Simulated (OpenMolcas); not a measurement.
## Run report: C₂H₄Cl, property calculation (part 1 of 3)

The run: property calculation of C₂H₄Cl, multiplicity 2. Method and program: MN15-L/def-TZVP, UKS, PCM solvent benzene (OpenMolcas 26.06).

The atoms were displaced at random from an optimised geometry.

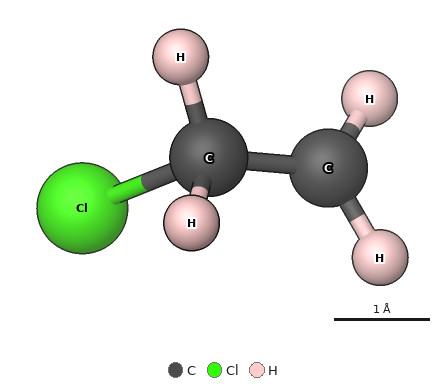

The structure as given in the input (ball-and-stick view, seen at a tilt).

## Key numbers

| quantity | value |
| --- | --- |
| outcome | converged |
| total energy | −538.652158 hartree |
| basis functions | 84 |
| ⟨S²⟩ | 0.758 |
| dipole moment | 2.70 debye |
| hardware | 1 thread of Arm Neoverse V1, 24 GiB of memory available, shared host |
| wall time | 16 s |
| peak memory | 0.24 GiB |

## Input file
```
* C2H4Cl Kohn-Sham DFT
>>> EXPORT MOLCAS_PRINT=2
&GATEWAY
BASISSET
C.def-TZVP....
C1 -0.640089 0.341570 -0.473233 angstrom
C2 0.511078 0.022036 0.241510 angstrom
End of Basis
BASISSET
Cl.def-TZVP....
Cl3 0.361244 -1.738752 0.940944 angstrom
End of Basis
BASISSET
H.def-TZVP....
H4 -0.781691 0.044079 -1.511336 angstrom
H5 -1.544552 0.690556 -0.032805 angstrom
H6 0.650090 0.640946 1.168452 angstrom
H7 1.427912 -0.047632 -0.367680 angstrom
End of Basis
RICD
RF-INPUT
PCM-Model
Solvent=benzene
End of RF-Input
&SEWARD
&SCF
UHF
SPIN
2
KSDFT
2
1.0 MGGA_X_MN15_L
1.0 MGGA_C_MN15_L
PRORBITALS
1 2
```

Launch command:
```bash
export MOLCAS_MEM=1860
pymolcas mol.input > mol.log
```

## Log
```
--- Start Module: gateway ---

                                              &GATEWAY

                       available to each process: 1.9 GB of memory, 1 thread

++    Symmetry information:
      ---------------------

                    Character Table for C1

                             E
                    a        1  x, y, xy, Rz, z, xz, Ry, yz, Rx, I
--

++    Basis set information:
      ----------------------

      Basis set label: C.DEF-TZVP.........

      Electronic valence basis set:
      ------------------
      Associated Effective Charge   6.000000 au
      Associated Actual Charge      6.000000 au
      Nuclear Model: Point charge

      Shell  nPrim  nBasis  Cartesian Spherical Contaminant
         s      11       5        X
         p       6       3        X
         d       1       1                 X

      Basis set label: CL.DEF-TZVP.........

      Electronic valence basis set:
      ------------------
      Associated Effective Charge  17.000000 au
      Associated Actual Charge     17.000000 au
      Nuclear Model: Point charge

      Shell  nPrim  nBasis  Cartesian Spherical Contaminant
         s      14       5        X
         p       9       4        X
         d       1       1                 X

      Basis set label: H.DEF-TZVP.........

      Electronic valence basis set:
      ------------------
      Associated Effective Charge   1.000000 au
      Associated Actual Charge      1.000000 au
      Nuclear Model: Point charge

      Shell  nPrim  nBasis  Cartesian Spherical Contaminant
         s       5       3        X
         p       1       1        X
--

++    Molecular structure info:
      -------------------------

                    ************************************************
                    **** Cartesian Coordinates / bohr, angstrom ****
                    ************************************************

     Center  Label                x              y              z                     x              y              z
        1      C1              -1.209593       0.645474      -0.894281             -0.640089       0.341570      -0.473233
        2      C2               0.965797       0.041642       0.456388              0.511078       0.022036       0.241510
        3      CL3              0.682652      -3.285765       1.778126              0.361244      -1.738752       0.940944
        4      H4              -1.477182       0.083297      -2.856011             -0.781691       0.044079      -1.511336
        5      H5              -2.918780       1.304962      -0.061992             -1.544552       0.690556      -0.032805
        6      H6               1.228492       1.211212       2.208054              0.650090       0.640946       1.168452
        7      H7               2.698363      -0.090011      -0.694815              1.427912      -0.047632      -0.367680

                    ***************************************
                    *    InterNuclear Distances / bohr    *
                    ***************************************

               1 C1            2 C2            3 CL3           4 H4            5 H5            6 H6
    1 C1       0.000000
    2 C2       2.630825        0.000000
    3 CL3      5.116345        3.591490        0.000000
    4 H4       2.058162        4.116050        6.122965        0.000000
    5 H5       2.012200        4.117601        6.118098        3.373012        0.000000
    6 H6       3.986076        2.122555        4.550339        5.851292        4.728823        0.000000
    7 H7       3.981563        2.084318        4.515680        4.704889        5.822260        3.504333

               7 H7
    7 H7       0.000000

                    *******************************************
                    *    InterNuclear Distances / angstrom    *
                    *******************************************

               1 C1            2 C2            3 CL3           4 H4            5 H5            6 H6
    1 C1       0.000000
    2 C2       1.392173        0.000000
    3 CL3      2.707453        1.900535        0.000000
    4 H4       1.089133        2.178120        3.240133        0.000000
    5 H5       1.064810        2.178941        3.237558        1.784921        0.000000
    6 H6       2.109341        1.123208        2.407936        3.096371        2.502385        0.000000
    7 H7       2.106952        1.102974        2.389595        2.489720        3.081007        1.854413

               7 H7
    7 H7       0.000000

                    **************************************
                    *    Valence Bond Angles / degree    *
                    **************************************
                          Atom centers                 Phi
                      2 C2       1 C1       4 H4       122.29
                      2 C2       1 C1       5 H5       124.42
                      4 H4       1 C1       5 H5       111.92
                      1 C1       2 C2       6 H6       113.55
                      1 C1       2 C2       7 H7       114.73
                      6 H6       2 C2       7 H7       112.81

           ***************************************************************
           *              Valence Dihedral Angles / degree               *
           ***************************************************************
                    Atom centers                       Phi1     Phi2     Theta
           4 H4       1 C1       2 C2       6 H6        122.29   113.55   162.66
           4 H4       1 C1       2 C2       7 H7        122.29   114.73    30.88
           5 H5       1 C1       2 C2       6 H6        124.42   113.55   -31.81
           5 H5       1 C1       2 C2       7 H7        124.42   114.73  -163.59
--

            Nuclear Potential Energy             93.95422051 au

--- Stop Module: gateway /rc=_RC_ALL_IS_WELL_ ---

--- Start Module: seward ---

                                              &SEWARD

                       available to each process: 1.9 GB of memory, 1 thread

               SEWARD will generate:
                  Multipole Moment integrals up to order  2
                  Kinetic Energy integrals
                  Nuclear Attraction integrals (point charge)
                  One-Electron Hamiltonian integrals
                  Velocity integrals
                  Reaction Field integrals (PCM)
                  Orbital angular momentum around (  0.3250  -1.6528   0.8811 )
                  Velocity quadrupole around (  0.3250  -1.6528   0.8811 )
                  RI decomposed two-electron repulsion integrals stored Cholesky style
                   - acCD auxiliary basis
                   - CD Threshold:   1.00E-04

                   Integrals are discarded if absolute value <: 1.00E-14
                   Integral cutoff threshold is set to       <: 1.00E-16

            Nuclear Potential Energy             93.95422051 au

      Basis set specifications :
      Symmetry species         a
      Basis functions           84

--- Stop Module: seward /rc=_RC_ALL_IS_WELL_ ---

--- Start Module: scf ---

                                                &SCF

                       available to each process: 1.9 GB of memory, 1 thread

++    Input section:
      --------------

      Header of the integral files:

      Cartesian coordinates in angstrom:
      -----------------------------------------------------
      No.  Label        X            Y            Z
      -----------------------------------------------------
       1   C1        -0.64008900   0.34157000  -0.47323300
       2   C2         0.51107800   0.02203600   0.24151000
       3   CL3        0.36124400  -1.73875200   0.94094400
       4   H4        -0.78169100   0.04407900  -1.51133600
       5   H5        -1.54455200   0.69055600  -0.03280500
       6   H6         0.65009000   0.64094600   1.16845200
       7   H7         1.42791200  -0.04763200  -0.36768000
      -----------------------------------------------------
      Nuclear repulsion energy =   93.95422051
--

++    Orbital specifications:
      -----------------------

      Symmetry species               1
                                     a
      Frozen orbitals                0
      Occupied orbitals alpha       17
      Occupied orbitals beta        16
      Secondary orbitals alpha      67
      Secondary orbitals beta       68
      Deleted orbitals               0
      Total number of orbitals      84
      Number of basis functions     84
--

      Molecular charge                           0.000

      Polarizable Continuum Model (PCM) activated
      Solvent: benzene
      Version: Dielectric
      Average area for surface element on the cavity boundary: 0.4000 angstrom^2
      Minimum radius for added spheres: 0.2000 angstrom
      Calculation type: equilibrium

      Numerical integration parameters
      --------------------------------
      Radial quadrature type:                         MHL
      Size of radial grid:                            75
      Lebedev angular grid:                           29
      Angular grid pruned with the crowding factor:  3.00E+00
                                 and fading factor:  6.00E+00
      Screening threshold for integral computation:   1.00E-11
      Radial quadrature accuracy:                     1.00E-25
      Maximum batch size:                             128
      AO values are stored on disk
      The same grid will be used for all iterations.

      DFT functional specifications
      -----------------------------
      Using Libxc version: 6.2.2
      Please cite the following reference:
      S. Lehtola, C. Steigemann, M. J.T. Oliveira, and M. A.L. Marques.,  SoftwareX 7, 1–5 (2018) doi:10.1016/j.softx.2017.11.002

      * Minnesota MN15-L exchange functional
      * Minnesota MN15-L correlation functional

++    Optimization specifications:
      ----------------------------

      SCF Algorithm: LK-RI/DF USCF
      LK screening threshold:                     4.50E-02
      Local-Exchange (LK) algorithm.
       - the density matrix is decomposed
      D(i)-D(i-1) density differences are used
      Number of density matrices in core                 5
      Maximum number of NDDO SCF iterations            400
      Maximum number of HF SCF iterations              400
      Threshold for SCF energy change             1.00E-09
      Threshold for density matrix                1.00E-04
      Threshold for Fock matrix                   1.50E-04
      Threshold for linear dependence             1.00E-09
      Threshold at which DIIS is turned on        1.50E-01
      Maximum depth in the DIIS procedure                5
      Maximum depth in the BFGS Hessian update          30
      Threshold at which QNR/C2DIIS is turned on  7.50E-02
      Threshold for Norm(delta) (QNR/C2DIIS)      1.00E-03
      All orbitals punched on: UHFORB
--

      Input vectors read from INPORB
      Orbital file label: *Guess orbitals

++ Convergence information
                               UHF [...]      iterations: Energy and convergence statistics

Iter     Tot. [...]      One-elec.       Two-elec.     Energy      Max Dij or  Max Fij      DNorm      TNorm      AccCon     Time
         Energy          Energy          Energy        Change      Delta Norm                                                in Sec.
   1  -538.395325482  -853.676473289   276.201813118   0.00E+00    3.72E-01*   7.21E-01*    6.68E+00   1.34E+02   None         1.
   2  -538.510352298  -859.324373198   281.734686211  -1.15E-01*   3.50E-01*   1.00E-01*    2.04E+00   1.36E+02   EDIIS        1.
   3  -538.564706807  -855.071962109   277.427920614  -5.44E-02*   7.96E-02*   3.43E-02*    1.27E+00   1.34E+02   EDIIS        1.
   4  -538.648267528  -856.293051305   278.565449088  -8.36E-02*   7.54E-02*   1.44E-02*    3.96E-01   1.35E+02   c2DIIS       1.
   5  -538.650893856  -856.956196030   279.225967485  -2.63E-03*   1.05E-02*   4.36E-03*    1.91E-01   1.35E+02   c2DIIS       1.
   6  -538.652145622  -856.556768328   278.825288017  -1.25E-03*   1.02E-02*   7.07E-04*    3.41E-02   1.35E+02   QNRc2DIIS    1.
   7  -538.652149951  -856.531319396   278.799834756  -4.33E-06*   4.98E-03*   8.12E-04*    1.45E-02   1.35E+02   QNRc2DIIS    1.
   8  -538.652157773  -856.537546812   278.806054350  -7.82E-06*   1.49E-03*   7.92E-05     6.68E-03   1.35E+02   QNRc2DIIS    1.
   9  -538.652157870  -856.547278542   278.815785984  -9.69E-08*   5.69E-04    7.20E-05     2.13E-03   1.35E+02   QNRc2DIIS    1.
  10  -538.652157970  -856.542041242   278.810548583  -1.00E-07*   1.21E-04    1.47E-05     9.58E-04   1.35E+02   QNRc2DIIS    1.
  11  -538.652157973  -856.541981307   278.810488646  -2.30E-09*   5.08E-05    5.67E-06     2.24E-04   1.35E+02   QNRc2DIIS    1.
  12  -538.652157973  -856.542215172   278.810722511  -3.82E-10    1.76E-05    1.60E-06     7.89E-05   1.35E+02   QNRc2DIIS    1.

       Convergence after  12 Iterations
--

 *****************************************************************************************************************************
 *                                             SCF/KS-DFT Program, Final results                                             *
 *                                                       Final Results                                                       *
 *****************************************************************************************************************************

::    Total KS-DFT energy                            -538.6521579729
      One-electron energy                            -856.5422151721
      Two-electron energy                             278.8107225105
      Nuclear repulsion energy                         39.0793346887
      Kinetic energy (interpolated)                   536.7434056829
      Virial theorem                                    1.0035561728
      Total spin, S(S+1)                                0.7576890112
      Total spin, S                                     0.5038371438
      Max non-diagonal density matrix element           0.0000071443
      Max non-diagonal Fock matrix element              0.0000010271

      All orbitals with orbital energies smaller than  E(LUMO)+0.5 are printed

++    Molecular orbitals:
      -------------------

      Title: UKS-DFT orbitals (alpha)

      Molecular orbitals for symmetry species 1: a

      Basis set list:
        1 C1     1s                 18 C1     *d1+               35 C2     *d1-               52 CL3    2pz                69 H5     *s
        2 C1     2s                 19 C1     *d2+               36 C2     *d0                53 CL3    3pz                70 H5     *px
        3 C1     *s                 20 C2     1s                 37 C2     *d1+               54 CL3    *pz                71 H5     *py
        4 C1     *s                 21 C2     2s                 38 C2     *d2+               55 CL3    *pz                72 H5     *pz
        5 C1     *s                 22 C2     *s                 39 CL3    1s                 56 CL3    *d2-               73 H6     1s
        6 C1     2px                23 C2     *s                 40 CL3    2s                 57 CL3    *d1-               74 H6     *s
        7 C1     *px                24 C2     *s                 41 CL3    3s                 58 CL3    *d0                75 H6     *s
        8 C1     *px                25 C2     2px                42 CL3    *s                 59 CL3    *d1+               76 H6     *px
        9 C1     2py                26 C2     *px                43 CL3    *s                 60 CL3    *d2+               77 H6     *py
       10 C1     *py                27 C2     *px                44 CL3    2px                61 H4     1s                 78 H6     *pz
       11 C1     *py                28 C2     2py                45 CL3    3px                62 H4     *s                 79 H7     1s
       12 C1     2pz                29 C2     *py                46 CL3    *px                63 H4     *s                 80 H7     *s
       13 C1     *pz                30 C2     *py                47 CL3    *px                64 H4     *px                81 H7     *s
       14 C1     *pz                31 C2     2pz                48 CL3    2py                65 H4     *py                82 H7     *px
       15 C1     *d2-               32 C2     *pz                49 CL3    3py                66 H4     *pz                83 H7     *py
       16 C1     *d1-               33 C2     *pz                50 CL3    *py                67 H5     1s                 84 H7     *pz
       17 C1     *d0                34 C2     *d2-               51 CL3    *py                68 H5     *s

  Index Energy  Occupation Coefficients ...

    1 -101.2577    1.0000         39 CL3    1s     ( 1.002),

    2  -10.2005    1.0000         20 C2     1s     ( 0.470),    21 C2     2s     ( 0.605),
```
